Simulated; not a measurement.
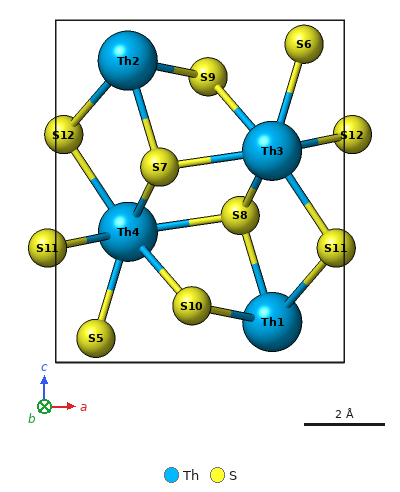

*The structure (ball-and-stick view of the cell of the calculation, along the b axis; atoms are numbered from 1 in the order of the input).*

# Run report: ThS$_{2}$, field-gradient calculation

- system: ThS$_{2}$ (Pnma, 12 atoms in the cell)
- method: DFT, r2SCAN, plane-wave PAW, default files, scalar-relativistic, no spin polarisation

It belongs to a series of runs on one base structure; here: functional r2SCAN at the relaxed positions. Figures and captions count atoms from 1; the log counts them from 0 in places.

## Input
```yaml
crystal:
  lattice:
    - [7.263, 0.0, 0.0]
    - [0.0, 4.267, 0.0]
    - [0.0, 0.0, 8.617]
  atoms:
    - { symbol: Th, position: [0.7503859622, 0.75, 0.1182556877] }
    - { symbol: Th, position: [0.2496140378, 0.25, 0.8817443123] }
    - { symbol: Th, position: [0.7496140378, 0.25, 0.6182556877] }
    - { symbol: Th, position: [0.2503859622, 0.75, 0.3817443123] }
    - { symbol: S, position: [0.1393825598, 0.75, 0.0705469925] }
    - { symbol: S, position: [0.8606174402, 0.25, 0.9294530075] }
    - { symbol: S, position: [0.3606174402, 0.25, 0.5705469925] }
    - { symbol: S, position: [0.6393825598, 0.75, 0.4294530075] }
    - { symbol: S, position: [0.5280327979, 0.75, 0.8344101352] }
    - { symbol: S, position: [0.4719672021, 0.25, 0.1655898648] }
    - { symbol: S, position: [0.9719672021, 0.25, 0.3344101352] }
    - { symbol: S, position: [0.0280327979, 0.75, 0.6655898648] }
kpoints:
  mp_grid: { grid: [4, 6, 3] }
scf:
  occupations: { method: fermi_dirac, width: 0.02 }
hamiltonian:
  xc: r2scan
  pseudopotentials: { kind: paw }
output:
  forces: true
  stress: true
  populations: true
  efg: { quadrupole_moments_barn: { S: -0.0694 }, contact_densities: true }
```

Hardware: 1 thread of an x86-64 CPU, shared host.

Launch command:
```bash
dft run input.yaml --threads 1 --pin off --max-ram 3072MiB --backend cpu --events-out ev --progress --plain --runs-dir out
```

## The program's output
```
Th: projections on atomic orbitals take those of the free atom [Xe 4f14 5d10] 5f0 6s2 6p6 6d2 7s2, of charge +0.00 (hamiltonian.pseudopotentials.projection_atoms); the dataset's partial waves leave at most 9.8e-5 of an orbital's norm unspanned inside its sphere
Th: output.efg is read without spin–orbit coupling, which moves field gradients at and beside such atoms by some per cent and up to a factor of two; PAW files take it under magnetization.noncollinear and magnetization.spin_orbit
Engine: dft, x86_64-unknown-linux-gnu
Pseudopotentials: kind: paw
Pseudopotential: Th, paw, valence charge 12, recommended cutoff 500 eV (meta_gga), Th.paw
Pseudopotential: S, paw, valence charge 6, recommended cutoff 500 eV (meta_gga), S.paw
Functional definition: r2SCAN
  parameter k0 = 0.174
  parameter k1 = 0.065
  parameter a1 = 4.9479
  exchange = r2scan_x(k0 = k0, k1 = k1, a1 = a1)
  correlation = r2scan_c
Crystal: 12 atoms, lattice volume = 267.051 Å³
Basis set: ecut = 500 eV, 6787 PW (Γ), exchange–correlation on 216×128×256 points (64 copies of the dense FFT grid, shifted against one another)
Bands: 60, of which v1, the nominal top of the filled ones, is band 48 counted from 1 (47 counted from 0)
Symmetry: 8 space group operations
Space group: Pnma (ITA 62), of the structure as read, at distance tolerance 6.4e-5 Å
k-points: 24 of 72
Non-local potential: Th, projectors of the file, l = 0: 3, l = 1: 2, l = 2: 2, l = 3: 3
Non-local potential: S, projectors of the file, l = 0: 2, l = 1: 2, l = 2: 2
PAW form: soft (Blöchl's): semilocal exchange-correlation on the pseudo side does not see the compensation charge
PAW frozen core: Th, regenerated for the run's functional (the file was generated under x = pbe(κ = 0.804, μ = 0.2195149727645171), c = pbe(β = 0.06672455060314922))
PAW frozen core: S, regenerated for the run's functional (the file was generated under x = pbe(κ = 0.804, μ = 0.2195149727645171), c = pbe(β = 0.06672455060314922))
PAW one-centre angular grid: Th, 974 points (default); XC on 160 Gauss nodes
PAW one-centre angular grid: S, 302 points (default); XC on 160 Gauss nodes
Initial density: superposition of atomic densities (neutral atoms: chi_scale 0, normalization atom), corrected by the library's trained network
Initial wavefunctions: pseudopotential atomic-orbital guess
Functional: x = r2scan, c = r2scan; τ floored in thin density (d = 2e-4 eV/Å³)
SCF iter   1: F=—  HF=-60252.063257 eV  |F-HF|=—  |Δ(HF+E_count)|=         —  Δρ=1.04e-2  dr2=4.50e-1  dr2_τ=1.03e-1  ethr=1.77e-3  ⟨swp⟩=9.1  Hψ=6952  notcnv=0  defer=8
preconditioner: auto → Resta (q_TF=auto, 2.301 Å⁻¹)  ε∞=4.4  [insulator: Δε(μ)=1.426 eV  Ē_g=11.476 eV  σ=0.020 eV  W_gap=1.00  n_scr=60 (ndim 8)  ℏωp=21.3 eV  f_vac=0.000  D(μ)=0.00/eV (n_scr^D=0)  ε∞_Penn≈4.4]
SCF iter   2: F=—  HF=-60252.332986 eV  |F-HF|=—  |Δ(HF+E_count)|=   2.70e-1  Δρ=5.04e-3  dr2=5.46e-2  dr2_τ=7.27e-3  ethr=4.68e-4  ⟨swp⟩=4.2  Hψ=3107  notcnv=0  defer=151
SCF iter   3: F=—  HF=-60252.348027 eV  |F-HF|=—  |Δ(HF+E_count)|=   1.50e-2  Δρ=1.77e-3  dr2=3.71e-3  dr2_τ=2.24e-4  ethr=5.69e-5  ⟨swp⟩=4.8  Hψ=2682  notcnv=0  defer=151
SCF iter   4: F=—  HF=-60252.351237 eV  |F-HF|=—  |Δ(HF+E_count)|=   3.21e-3  Δρ=3.02e-4  dr2=3.38e-4  dr2_τ=1.80e-5  ethr=3.86e-6  ⟨swp⟩=2.0  Hψ=2510  notcnv=0  defer=151
SCF iter   5: F=—  HF=-60252.351268 eV  |F-HF|=—  |Δ(HF+E_count)|=   3.07e-5  Δρ=6.80e-5  dr2=1.43e-5  dr2_τ=5.85e-7  ethr=3.52e-7  ⟨swp⟩=2.4  Hψ=2096  notcnv=0  defer=151
SCF iter   6: F=—  HF=-60252.351542 eV  |F-HF|=—  |Δ(HF+E_count)|=   2.74e-4  Δρ=1.44e-5  dr2=5.83e-7  dr2_τ=3.29e-8  ethr=1.49e-8  ⟨swp⟩=2.0  Hψ=2419  notcnv=0  defer=151
SCF iter   7: F=-60252.351542 eV  HF=-60252.351542 eV  |F-HF|=7.28e-11  |Δ(HF+E_count)|=   1.23e-7  Δρ=2.83e-6  dr2=2.70e-8  dr2_τ=2.64e-9  ethr=1.04e-10  ⟨swp⟩=20.8  Hψ=9091  notcnv=0
SCF 1 converged in 7 iterations: F = -60252.351542 eV  dr2 = 2.70e-8
  greatest PAW one-centre occupation: 0.973 electrons in one spin orbital (limit 2), on the Th atom at site 3 (counted from 0), in its partial waves of l = 0
SCF converged after 7 iterations
Free energy (F): -60252.351542 eV
Harris-Foulkes:  -60252.351542 eV  (|F-HF|=7.28e-11)
Internal energy: -60252.351542 eV  (E = F + TS)
E sigma→0 (E₀):  -60252.351542 eV
Fermi energy:    11.570554 eV
--- Per-component energies (eV) ---
  E_band       = -18.342358
  E_kinetic    = 1768.830118
  E_local      = -2045.310161  (includes V_loc(G=0)·N_el)
  E_nonlocal   = 850.604310
  E_hartree    = 547.270208
  E_xc         = -2236.089266
  E_vxc        = -1548.711087  (∫ρ·V_xc dr)
  E_paw        = -53176.477404  (= ΣΔE_a)
  E_vpaw       = -211.351441  (= ΣTr[D̂ρ^β])
  E_aug_tail   = 0.000007  (compensation charges beyond the density's cutoff)
  E_vtau       = 73.054464  (kinetic-family band-sum trace: ∫τ·v_τ [+ j·A + Jᵃ·Aᵃ] dr)
  E_ewald      = -5960.892418
  E_core_change = -0.286937  (= ΣΔE_core)
  E_smearing   = -0.000000  (= −TS)
  E_closure    = 0.000000  (closes the sum)
  Σ components = -60252.351542   (vs F -60252.351542, Δ=0.00e0)
--- Forces (eV/Å), atoms counted from 1 ---
  atom   1  Th     0.01725519     0.00000000    -0.01083101
  atom   2  Th    -0.01725519     0.00000000     0.01083101
  atom   3  Th    -0.01725519     0.00000000    -0.01083101
  atom   4  Th     0.01725519    -0.00000000     0.01083101
  atom   5  S      0.01158158     0.00000000    -0.00749137
  atom   6  S     -0.01158158    -0.00000000     0.00749137
  atom   7  S     -0.01158158     0.00000000    -0.00749137
  atom   8  S      0.01158158    -0.00000000     0.00749137
  atom   9  S      0.02380491    -0.00000000     0.00868225
  atom  10  S     -0.02380491     0.00000000    -0.00868225
  atom  11  S     -0.02380491     0.00000000     0.00868225
  atom  12  S      0.02380491    -0.00000000    -0.00868225
  max |Σ_I F_I| component: 2.34e-17 eV/Å
--- Stress (GPa, compression-positive) ---
        1.544076      -0.000000      -0.000000
       -0.000000       1.913739       0.000000
       -0.000000       0.000000       1.615623
  P = ⅓ Tr σ = 1.6911 GPa (16.911 kbar)
--- PAW observables at the nuclei: V_zz in 10²¹ V/m², potentials from the cell's mean, atoms counted from 1 ---
  atom   1  Th V_zz =   -19.657952   η = 0.5160   by run symmetry: allowed
            electrostatic potential = -20415.032077 V   contact ρ = 31061862.541338 e/Å³
  atom   2  Th V_zz =   -19.657952   η = 0.5160   by run symmetry: allowed
            electrostatic potential = -20415.032077 V   contact ρ = 31061862.541338 e/Å³
  atom   3  Th V_zz =   -19.657952   η = 0.5160   by run symmetry: allowed
            electrostatic potential = -20415.032077 V   contact ρ = 31061862.541338 e/Å³
  atom   4  Th V_zz =   -19.657952   η = 0.5160   by run symmetry: allowed
            electrostatic potential = -20415.032077 V   contact ρ = 31061862.541338 e/Å³
  atom   5  S  V_zz =    +2.195283   η = 0.2436   by run symmetry: allowed   C_q = -3.6839 MHz
            electrostatic potential = -1639.964395 V   contact ρ = 19735.791964 e/Å³
  atom   6  S  V_zz =    +2.195283   η = 0.2436   by run symmetry: allowed   C_q = -3.6839 MHz
            electrostatic potential = -1639.964395 V   contact ρ = 19735.791964 e/Å³
  atom   7  S  V_zz =    +2.195283   η = 0.2436   by run symmetry: allowed   C_q = -3.6839 MHz
            electrostatic potential = -1639.964395 V   contact ρ = 19735.791964 e/Å³
  atom   8  S  V_zz =    +2.195283   η = 0.2436   by run symmetry: allowed   C_q = -3.6839 MHz
            electrostatic potential = -1639.964395 V   contact ρ = 19735.791964 e/Å³
  atom   9  S  V_zz =    -2.626001   η = 0.0993   by run symmetry: allowed   C_q = +4.4067 MHz
            electrostatic potential = -1639.729579 V   contact ρ = 19736.451851 e/Å³
  atom  10  S  V_zz =    -2.626001   η = 0.0993   by run symmetry: allowed   C_q = +4.4067 MHz
            electrostatic potential = -1639.729579 V   contact ρ = 19736.451851 e/Å³
  atom  11  S  V_zz =    -2.626001   η = 0.0993   by run symmetry: allowed   C_q = +4.4067 MHz
            electrostatic potential = -1639.729579 V   contact ρ = 19736.451851 e/Å³
  atom  12  S  V_zz =    -2.626001   η = 0.0993   by run symmetry: allowed   C_q = +4.4067 MHz
            electrostatic potential = -1639.729579 V   contact ρ = 19736.451851 e/Å³
--- Band table (eV; the first three rows and the last of 24) ---
  k-point 0: bands = ["-29.1638", "-29.1518", "-29.1491", "-29.1472", "-7.5139", "-7.2744", "-7.1280", "-6.9648", "-6.9304", "-6.7848", "-6.7124", "-6.6685", "-6.6245", "-6.6116", "-6.6115", "-6.6095", "-2.8418", "-1.5377", "-1.1171", "-1.1161", "-0.9878", "-0.7079", "-0.6621", "-0.5702", "6.5141", "6.5762", "6.7338", "6.7985", "7.1056", "7.3028", "7.3648", "7.5637", "7.6046", "7.7319", "7.8568", "7.8948", "8.3946", "8.4522", "8.4555", "8.5121", "8.7568", "9.2009", "9.5768", "9.6651", "9.8244", "10.7350", "10.7817", "10.9118", "12.2292", "13.0970", "13.1098", "13.4803", "13.6048", "13.7370", "13.8349", "13.8396", "13.9178", "13.9749", "14.0100", "14.0696"]
  k-point 1: bands = ["-29.1614", "-29.1560", "-29.1474", "-29.1470", "-7.4170", "-7.1890", "-7.1612", "-7.0437", "-6.9254", "-6.8270", "-6.7387", "-6.6951", "-6.6554", "-6.6428", "-6.6055", "-6.6023", "-2.4801", "-1.7094", "-1.2915", "-0.9967", "-0.9659", "-0.8235", "-0.6452", "-0.5988", "6.2527", "6.3403", "6.7766", "6.7936", "7.2587", "7.2616", "7.5596", "7.6263", "7.6264", "8.0252", "8.0308", "8.0366", "8.2323", "8.3423", "8.5951", "8.6920", "8.8219", "9.1490", "9.3676", "9.7319", "10.0644", "10.3573", "10.4505", "10.6579", "12.5253", "12.8827", "13.1746", "13.2939", "13.6013", "13.7340", "13.9091", "13.9246", "13.9468", "14.0386", "14.0834", "14.0978"]
  k-point 2: bands = ["-29.1603", "-29.1500", "-29.1465", "-29.1448", "-7.4588", "-7.2148", "-7.0917", "-6.9390", "-6.9281", "-6.8710", "-6.8266", "-6.7549", "-6.7517", "-6.7095", "-6.6738", "-6.6122", "-2.5197", "-1.4591", "-1.0458", "-1.0219", "-1.0141", "-0.7837", "-0.7593", "-0.7083", "6.1881", "6.6126", "6.6707", "6.7135", "6.9142", "7.4959", "7.5176", "7.5963", "7.7594", "7.7798", "7.7891", "8.0880", "8.1848", "8.5893", "8.6930", "8.6983", "9.0966", "9.4256", "9.5530", "9.6200", "9.7486", "10.1311", "10.3473", "10.5394", "12.4519", "13.3031", "13.3361", "13.5436", "13.7062", "13.7787", "13.7929", "13.8558", "13.8986", "13.9575", "14.0781", "14.1092"]
  k-point 23: bands = ["-29.1427", "-29.1427", "-29.1427", "-29.1427", "-7.3385", "-7.3385", "-7.3385", "-7.3385", "-6.8850", "-6.8850", "-6.8850", "-6.8850", "-6.7061", "-6.7061", "-6.7061", "-6.7061", "-1.4236", "-1.4236", "-1.4236", "-1.4236", "-0.8101", "-0.8101", "-0.8101", "-0.8101", "6.2347", "6.2347", "6.2347", "6.2347", "7.1940", "7.1940", "7.1940", "7.1940", "8.0285", "8.0285", "8.0285", "8.0285", "8.9675", "8.9675", "8.9675", "8.9675", "9.5597", "9.5597", "9.5597", "9.5597", "10.0411", "10.0411", "10.0411", "10.0411", "13.5769", "13.5769", "13.5769", "13.5769", "13.9221", "13.9221", "13.9221", "13.9221", "14.0380", "14.0380", "14.0380", "14.0380"]
--- Löwdin populations: 12 sites ---
  site symbol       q [e]
     0     Th     11.3689
     1     Th     11.3689
     2     Th     11.3689
     3     Th     11.3689
     4      S      6.1833
     5      S      6.1833
     6      S      6.1833
     7      S      6.1833
     8      S      6.3676
     9      S      6.3676
    10      S      6.3676
    11      S      6.3676
  spilling = 0.003345 (of n_electrons = 96.000000)
```

## File populations.tsv
```
# site	symbol	l	j	q
# orbitals = lowdin
# n_electrons = 96.000000
# spilling = 0.003345
# projection_atom_Th: [Xe 4f14 5d10] 5f0 6s2 6p6 6d2 7s2
0	Th	0_6S	-	1.966202
0	Th	0_7S	-	0.484945
0	Th	1_6P	-	5.971834
0	Th	2_6D	-	2.284897
0	Th	3_5F	-	0.661017
1	Th	0_6S	-	1.966202
1	Th	0_7S	-	0.484945
1	Th	1_6P	-	5.971834
1	Th	2_6D	-	2.284897
1	Th	3_5F	-	0.661017
2	Th	0_6S	-	1.966202
2	Th	0_7S	-	0.484945
2	Th	1_6P	-	5.971834
2	Th	2_6D	-	2.284897
2	Th	3_5F	-	0.661017
3	Th	0_6S	-	1.966202
3	Th	0_7S	-	0.484945
3	Th	1_6P	-	5.971834
3	Th	2_6D	-	2.284897
3	Th	3_5F	-	0.661017
4	S	0_3S	-	1.616472
4	S	1_3P	-	4.566792
5	S	0_3S	-	1.616472
5	S	1_3P	-	4.566792
6	S	0_3S	-	1.616472
6	S	1_3P	-	4.566792
7	S	0_3S	-	1.616472
7	S	1_3P	-	4.566792
8	S	0_3S	-	1.691356
8	S	1_3P	-	4.676208
9	S	0_3S	-	1.691356
9	S	1_3P	-	4.676208
10	S	0_3S	-	1.691356
10	S	1_3P	-	4.676208
11	S	0_3S	-	1.691356
11	S	1_3P	-	4.676208
```

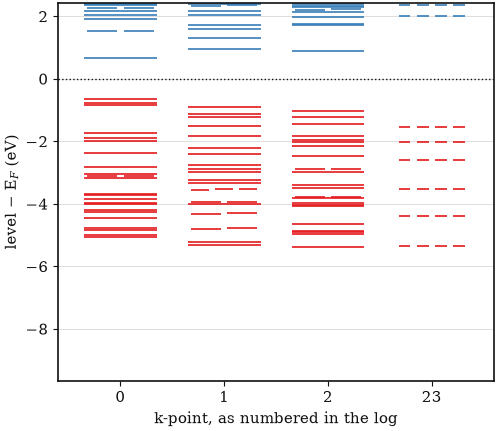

*Kohn–Sham levels near the Fermi level (dotted) at the few k-points that the log prints; levels within 0.02 eV of each other stand side by side.*

Among these points the highest filled and lowest empty levels are 1.32 eV apart, which is the gap on the mesh.

## Summary

```json
{"quantity": "outcome", "value": "converged"}
{"quantity": "space group (tolerance 0.01 Å)", "value": "Pnma (62)"}
{"quantity": "electrons treated", "value": "96"}
{"quantity": "free energy", "value": "−60252.3515 eV"}
{"quantity": "Fermi energy", "value": "11.571 eV"}
{"quantity": "gap on the k-point mesh", "value": "1.32 eV"}
{"quantity": "pressure", "value": "1.69 GPa"}
{"quantity": "field gradient V_zz (10²¹ V/m²)", "value": "Th −19.66, Th −19.66, Th −19.66, Th −19.66, S 2.20, S 2.20, S 2.20, S 2.20 (the first 8 of 12 sites)"}
{"quantity": "largest force (length of the vector)", "value": "0.025 eV/Å"}
{"quantity": "wall time", "value": "34 s"}
{"quantity": "peak memory", "value": "1.1 GiB"}
```

## Remarks

The program warns: the field gradients leave out spin–orbit coupling. Spin–orbit coupling is left out, which matters for Th.
